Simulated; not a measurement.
# Geometry relaxation, with input and output: Ta3N (part 1 of 2)

Ta3N (slab, 4 atoms in the cell), computed with DFT PBE, scalar-relativistic, plane waves, PAW, PAW set soft_1, no spin polarisation.

The structure derives from an entry of the Crystallography Open Database. The input holds or restrains some coordinates.

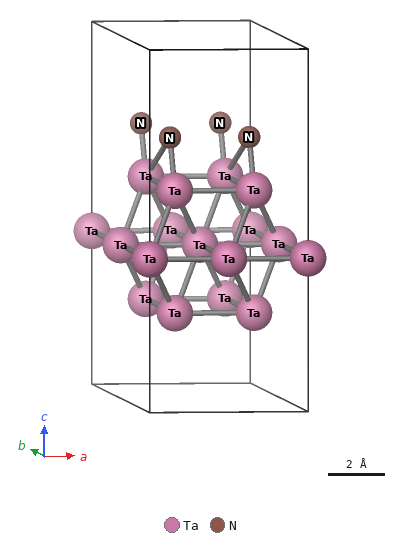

**Figure 1.** The structure as given in the input (ball-and-stick view of the 2 × 2 repeat of the cell, with the vacuum cut short, seen slightly off an axis).

Key numbers:

| quantity | value |
| --- | --- |
| outcome | converged under the restraints of the input |
| electrons treated | 44 |
| free energy | −30179.8821 eV |
| work function, top face | 8.36 eV |
| work function, bottom face | 4.91 eV |
| Fermi energy | 2.713 eV |
| gap on the k-point mesh | none (metallic) |
| final volume | 155.99 Å³ |
| work function (upper face) | 8.36 eV |
| largest force (length of the vector) at the end, held atoms and coordinates included | 1.640 eV/Å |
| hardware | 1 thread of Arm Neoverse V2, 24 GiB of memory available, shared host |
| wall time | 1.9 min |
| peak memory | 0.45 GiB |

Remarks:

Spin–orbit coupling is left out, which matters for Ta.

Input file:
```yaml
crystal:
  lattice:
    - [2.8743098524, 0.0, 0.0]
    - [-0.9581032841, 2.7099253172, 0.0]
    - [0.0, 0.0, 20.026689704]
  atoms:
    - { symbol: Ta, position: [0.5, 0.5, 0.1997334587] }
    - { symbol: Ta, position: [0.0, 0.0, 0.3127671377] }
    - { symbol: Ta, position: [0.5, 0.5, 0.4257663064] }
    - { symbol: "N", position: [0.5, 0.6666666667, 0.5196410319] }
basis:
  ecutwfc: 420
kpoints:
  mp_grid: { grid: [10, 10, 1] }
hamiltonian:
  xc: pbe
  pseudopotentials: { kind: paw, paw: { folder: soft_1 } }
scf:
  occupations: { method: gaussian, width: 0.1 }
output:
  forces: true
  eigenvalues: true
relax:
  adjacent_minimum: "off"
  f_tol: 0.025
  max_steps: 16
  constraints: [{ sites: [0, 1, 2] }, { sites: [3], fix: xy }]
efield:
  axis: 3
  dipole_correction: true
  ramp_width: 0.04
```

Command:
```bash
dft run input.yaml --threads 1 --pin off --max-ram 3072MiB --backend cpu --events-out ev --progress --plain --runs-dir out
```

Output:
```
Engine: dft, aarch64-unknown-linux-gnu
Pseudopotentials: kind: paw
Pseudopotential: Ta, paw, valence charge 13, recommended cutoff 420 eV (normal), [file]
Pseudopotential: N, paw, valence charge 5, recommended cutoff 420 eV (normal), [file]
Functional definition: PBE
  parameter kappa = 0.804
  parameter beta = 0.06672455060314922
  exchange = pbe_x(kappa = kappa, mu = beta*pi^2/3)
  correlation = pbe_c(beta = beta)
Crystal: 4 atoms, lattice volume = 155.991 Å³
Basis set: ecut = 420 eV, 3057 PW (Γ), exchange–correlation on 40×40×270 points (8 copies of the dense FFT grid, shifted against one another)
Bands: 27, of which v1, the nominal top of the filled ones, is band 22 counted from 1 (21 counted from 0)
Symmetry: 1 space group operations
Space group: P1 (ITA 1), of the structure as read, at distance tolerance 5.4e-5 Å
k-points: 52 of 100 (time reversal used)
Non-local potential: Ta, projectors of the file, l = 0: 3, l = 1: 2, l = 2: 2, l = 3: 1
Non-local potential: N, projectors of the file, l = 0: 2, l = 1: 2, l = 2: 1
PAW form: soft (Blöchl's): semilocal exchange-correlation on the pseudo side does not see the compensation charge
PAW one-centre angular grid: Ta, 590 points (default); XC on 64 Gauss nodes
PAW one-centre angular grid: N, 110 points (default); XC on 64 Gauss nodes
Initial density: superposition of atomic densities (neutral atoms: chi_scale 0, normalization atom)
Initial wavefunctions: pseudopotential atomic-orbital guess
Functional: x = pbe(κ = 0.804, μ = 0.2195149727645171), c = pbe(β = 0.06672455060314922)
SCF iter   1: F=—  HF=-30182.327888 eV  |F-HF|=—  |Δ(HF+E_count)|=         —  Δρ=7.00e-2  dr2=5.86e1  ethr=3.10e-3  p=0.000 e·Å  D=6.03e-7 V/Å  ΔV_dip=-0.00 eV  dr2_dipole=3.41e1  V_vac-E_F(+/−)=7.88/7.88 eV  ⟨swp⟩=7.5  Hψ=6916  notcnv=0
efield: sawtooth ramp at fractional position 0.8397 (placed from the atoms, in the widest stretch of the axis that holds none; the zero of the levels goes with the place), width 0.0400; the density the first Hamiltonian is built on has a dipole p = 0.000 e·Å; the dipole correction subtracts the counter field D = 6.03e-7 V/Å, which shifts the + side's vacuum level by -0.00 eV against the − side's; the planar-averaged density in the ramp window peaks in size at 1.7e-6 e/Å³
preconditioner: auto → LDOS  [metal: Δε(μ)=0.037 eV  Ē_g=5.445 eV  σ=0.100 eV  W_gap=0.20  n_scr=14 (ndim 8)  ℏωp=13.3 eV  f_vac=0.504  D(μ)=2.52/eV (n_scr^D=10)  β→1.0]
SCF iter   2: F=—  HF=-30187.139367 eV  |F-HF|=—  |Δ(HF+E_count)|=    4.81e0  Δρ=1.14e-1  dr2=2.83e2  ethr=3.10e-3  p=-0.502 e·Å  D=-5.82e-1 V/Å  ΔV_dip=11.67 eV  dr2_dipole=2.40e2  V_vac-E_F(+/−)=10.19/-1.47 eV  ⟨swp⟩=10.2  Hψ=7199  notcnv=0  defer=43  recentre
SCF iter   3: F=—  HF=-30180.043071 eV  |F-HF|=—  |Δ(HF+E_count)|=    7.10e0  Δρ=3.00e-2  dr2=8.82e0  ethr=3.10e-3  p=-0.074 e·Å  D=-8.58e-2 V/Å  ΔV_dip=1.72 eV  dr2_dipole=5.55e0  V_vac-E_F(+/−)=8.18/6.46 eV  ⟨swp⟩=7.4  Hψ=5286  notcnv=0  defer=19
SCF iter   4: F=—  HF=-30179.661603 eV  |F-HF|=—  |Δ(HF+E_count)|=   3.81e-1  Δρ=6.54e-3  dr2=6.76e-1  ethr=3.10e-3  p=-0.118 e·Å  D=-1.36e-1 V/Å  ΔV_dip=2.73 eV  dr2_dipole=3.00e-1  V_vac-E_F(+/−)=8.58/5.85 eV  ⟨swp⟩=3.2  Hψ=2375  notcnv=0  defer=25
SCF iter   5: F=—  HF=-30179.651476 eV  |F-HF|=—  |Δ(HF+E_count)|=   1.01e-2  Δρ=1.98e-3  dr2=9.65e-2  ethr=1.54e-3  p=-0.183 e·Å  D=-2.13e-1 V/Å  ΔV_dip=4.26 eV  dr2_dipole=7.03e-2  V_vac-E_F(+/−)=8.48/4.23 eV  ⟨swp⟩=2.0  Hψ=1676  notcnv=0  defer=25
SCF iter   6: F=—  HF=-30179.647473 eV  |F-HF|=—  |Δ(HF+E_count)|=   4.00e-3  Δρ=8.84e-4  dr2=8.52e-3  ethr=2.19e-4  p=-0.186 e·Å  D=-2.15e-1 V/Å  ΔV_dip=4.31 eV  dr2_dipole=9.60e-3  V_vac-E_F(+/−)=8.45/4.14 eV  ⟨swp⟩=1.9  Hψ=1851  notcnv=0  defer=25
SCF iter   7: F=—  HF=-30179.645774 eV  |F-HF|=—  |Δ(HF+E_count)|=   1.70e-3  Δρ=4.62e-4  dr2=2.72e-3  ethr=1.94e-5  p=-0.169 e·Å  D=-1.96e-1 V/Å  ΔV_dip=3.93 eV  dr2_dipole=2.57e-3  V_vac-E_F(+/−)=8.44/4.51 eV  ⟨swp⟩=1.9  Hψ=1610  notcnv=0  defer=25
SCF iter   8: F=—  HF=-30179.645627 eV  |F-HF|=—  |Δ(HF+E_count)|=   1.47e-4  Δρ=1.39e-4  dr2=3.16e-4  ethr=6.18e-6  p=-0.160 e·Å  D=-1.85e-1 V/Å  ΔV_dip=3.71 eV  dr2_dipole=3.84e-4  V_vac-E_F(+/−)=8.43/4.72 eV  ⟨swp⟩=2.1  Hψ=1697  notcnv=0  defer=25
SCF iter   9: F=—  HF=-30179.645684 eV  |F-HF|=—  |Δ(HF+E_count)|=   5.74e-5  Δρ=6.01e-5  dr2=4.89e-5  ethr=7.17e-7  p=-0.157 e·Å  D=-1.82e-1 V/Å  ΔV_dip=3.64 eV  dr2_dipole=5.78e-5  V_vac-E_F(+/−)=8.43/4.79 eV  ⟨swp⟩=2.0  Hψ=1728  notcnv=0  defer=25
SCF iter  10: F=-30179.645750 eV  HF=-30179.645751 eV  |F-HF|=8.13e-7  |Δ(HF+E_count)|=   6.64e-5  Δρ=1.61e-5  dr2=8.08e-7  ethr=3.55e-8  p=-0.154 e·Å  D=-1.79e-1 V/Å  ΔV_dip=3.58 eV  dr2_dipole=3.64e-7  V_vac-E_F(+/−)=8.43/4.85 eV  ⟨swp⟩=16.1  Hψ=8392  notcnv=0
SCF 1 converged in 10 iterations: F = -30179.645750 eV  dr2 = 8.08e-7
  greatest PAW one-centre occupation: 0.999 electrons in one spin orbital (limit 2), on the Ta atom at site 1 (counted from 0), in its partial waves of l = 0
relax step   1: F+E_penalty+E_count = -30179.64574999 eV  Δ(F+E_penalty+E_count) = +0.000e0 eV  max|allowed force component| = 2.683e0 eV/Å  Δτ_max = 0.0000 Å  (10 SCF iters, dr2 threshold 1.56e-5 eV, accepted)
Initial density: handed on by an earlier stage of this run
Initial wavefunctions: those handed on with the density
SCF iter   1: F=—  HF=-30179.939777 eV  |F-HF|=—  |Δ(HF+E_count)|=         —  Δρ=1.93e-2  dr2=3.08e0  ethr=3.10e-3  p=-0.154 e·Å  D=-1.79e-1 V/Å  ΔV_dip=3.58 eV  dr2_dipole=1.31e0  V_vac-E_F(+/−)=8.56/4.98 eV  ⟨swp⟩=3.2  Hψ=3357  notcnv=0  defer=21
efield: sawtooth ramp at fractional position 0.8397 (handed on by an earlier solve), width 0.0400; the density the first Hamiltonian is built on has a dipole p = -0.154 e·Å; the dipole correction subtracts the counter field D = -1.79e-1 V/Å, which shifts the + side's vacuum level by +3.58 eV against the − side's; the planar-averaged density in the ramp window peaks in size at 5.7e-6 e/Å³
preconditioner: auto → LDOS  [metal: Δε(μ)=0.020 eV  Ē_g=5.009 eV  σ=0.100 eV  W_gap=0.11  n_scr=14 (ndim 8)  ℏωp=13.3 eV  f_vac=0.516  D(μ)=4.36/eV (n_scr^D=14)  β→1.0]
SCF iter   2: F=—  HF=-30179.858451 eV  |F-HF|=—  |Δ(HF+E_count)|=   8.13e-2  Δρ=4.19e-3  dr2=4.85e-2  ethr=3.10e-3  p=-0.153 e·Å  D=-1.77e-1 V/Å  ΔV_dip=3.55 eV  dr2_dipole=3.67e-3  V_vac-E_F(+/−)=8.43/4.88 eV  ⟨swp⟩=1.5  Hψ=1870  notcnv=0  defer=22
SCF iter   3: F=—  HF=-30179.862453 eV  |F-HF|=—  |Δ(HF+E_count)|=   4.00e-3  Δρ=3.23e-3  dr2=5.43e-2  ethr=1.10e-4  p=-0.154 e·Å  D=-1.79e-1 V/Å  ΔV_dip=3.59 eV  dr2_dipole=7.69e-3  V_vac-E_F(+/−)=8.48/4.89 eV  ⟨swp⟩=3.3  Hψ=2977  notcnv=0  defer=24
SCF iter   4: F=—  HF=-30179.857879 eV  |F-HF|=—  |Δ(HF+E_count)|=   4.57e-3  Δρ=4.31e-4  dr2=7.05e-4  ethr=1.10e-4  p=-0.153 e·Å  D=-1.77e-1 V/Å  ΔV_dip=3.55 eV  dr2_dipole=9.96e-5  V_vac-E_F(+/−)=8.44/4.89 eV  ⟨swp⟩=2.4  Hψ=2024  notcnv=0  defer=24
SCF iter   5: F=—  HF=-30179.857905 eV  |F-HF|=—  |Δ(HF+E_count)|=   2.62e-5  Δρ=1.14e-4  dr2=2.80e-5  ethr=2.27e-7  p=-0.152 e·Å  D=-1.76e-1 V/Å  ΔV_dip=3.52 eV  dr2_dipole=1.76e-6  V_vac-E_F(+/−)=8.41/4.89 eV  ⟨swp⟩=10.2  Hψ=8294  notcnv=0
SCF iter   6: F=-30179.857905 eV  HF=-30179.857911 eV  |F-HF|=5.44e-6  |Δ(HF+E_count)|=   5.83e-6  Δρ=3.54e-5  dr2=5.80e-6  ethr=6.36e-8  p=-0.151 e·Å  D=-1.75e-1 V/Å  ΔV_dip=3.51 eV  dr2_dipole=1.53e-6  V_vac-E_F(+/−)=8.40/4.89 eV  ⟨swp⟩=7.2  Hψ=5812  notcnv=0
SCF 2 converged in 6 iterations: F = -30179.857905 eV  dr2 = 5.80e-6
relax step   2: F+E_penalty+E_count = -30179.85790518 eV  Δ(F+E_penalty+E_count) = -2.122e-1 eV  max|allowed force component| = 1.024e0 eV/Å  Δτ_max = 0.1097 Å  (6 SCF iters, dr2 threshold 1.00e-4 eV, accepted)
iter 1 solved again at ethr=2.00e-3 eV; its pass at ethr=3.10e-3 eV (dr2=8.79e-1 eV) is discarded
SCF iter   1: F=—  HF=-30179.906561 eV  |F-HF|=—  |Δ(HF+E_count)|=         —  Δρ=1.01e-2  dr2=8.80e-1  ethr=2.00e-3  p=-0.151 e·Å  D=-1.75e-1 V/Å  ΔV_dip=3.51 eV  dr2_dipole=3.70e-1  V_vac-E_F(+/−)=8.47/4.96 eV  ⟨swp⟩=1.0  Hψ=4425  notcnv=0  defer=22
efield: sawtooth ramp at fractional position 0.8397 (handed on by an earlier solve), width 0.0400; the density the first Hamiltonian is built on has a dipole p = -0.151 e·Å; the dipole correction subtracts the counter field D = -1.75e-1 V/Å, which shifts the + side's vacuum level by +3.51 eV against the − side's; the planar-averaged density in the ramp window peaks in size at 7.7e-6 e/Å³
preconditioner: auto → LDOS  [metal: Δε(μ)=0.030 eV  Ē_g=5.033 eV  σ=0.100 eV  W_gap=0.17  n_scr=14 (ndim 8)  ℏωp=13.3 eV  f_vac=0.519  D(μ)=4.33/eV (n_scr^D=14)  β→1.0]
SCF iter   2: F=—  HF=-30179.881628 eV  |F-HF|=—  |Δ(HF+E_count)|=   2.49e-2  Δρ=3.12e-3  dr2=1.46e-2  ethr=2.00e-3  p=-0.150 e·Å  D=-1.74e-1 V/Å  ΔV_dip=3.49 eV  dr2_dipole=3.65e-4  V_vac-E_F(+/−)=8.38/4.89 eV  ⟨swp⟩=1.2  Hψ=1389  notcnv=0  defer=22
SCF iter   3: F=—  HF=-30179.882467 eV  |F-HF|=—  |Δ(HF+E_count)|=   8.38e-4  Δρ=2.24e-3  dr2=2.76e-2  ethr=3.31e-5  p=-0.151 e·Å  D=-1.75e-1 V/Å  ΔV_dip=3.50 eV  dr2_dipole=6.62e-3  V_vac-E_F(+/−)=8.41/4.91 eV  ⟨swp⟩=3.0  Hψ=2667  notcnv=0  defer=23
SCF iter   4: F=—  HF=-30179.880536 eV  |F-HF|=—  |Δ(HF+E_count)|=   1.93e-3  Δρ=3.22e-4  dr2=4.41e-4  ethr=3.31e-5  p=-0.150 e·Å  D=-1.73e-1 V/Å  ΔV_dip=3.47 eV  dr2_dipole=1.20e-4  V_vac-E_F(+/−)=8.38/4.91 eV  ⟨swp⟩=2.0  Hψ=1822  notcnv=0  defer=24
SCF iter   5: F=-30179.880619 eV  HF=-30179.880618 eV  |F-HF|=1.25e-6  |Δ(HF+E_count)|=   8.20e-5  Δρ=8.05e-5  dr2=7.31e-6  ethr=1.49e-7  p=-0.149 e·Å  D=-1.73e-1 V/Å  ΔV_dip=3.46 eV  dr2_dipole=2.27e-8  V_vac-E_F(+/−)=8.36/4.91 eV  ⟨swp⟩=10.5  Hψ=8139  notcnv=0
SCF 3 converged in 5 iterations: F = -30179.880619 eV  dr2 = 7.31e-6
relax step   3: F+E_penalty+E_count = -30179.88061909 eV  Δ(F+E_penalty+E_count) = -2.271e-2 eV  max|allowed force component| = 2.761e-1 eV/Å  Δτ_max = 0.0563 Å  (5 SCF iters, dr2 threshold 6.55e-5 eV, accepted)
```
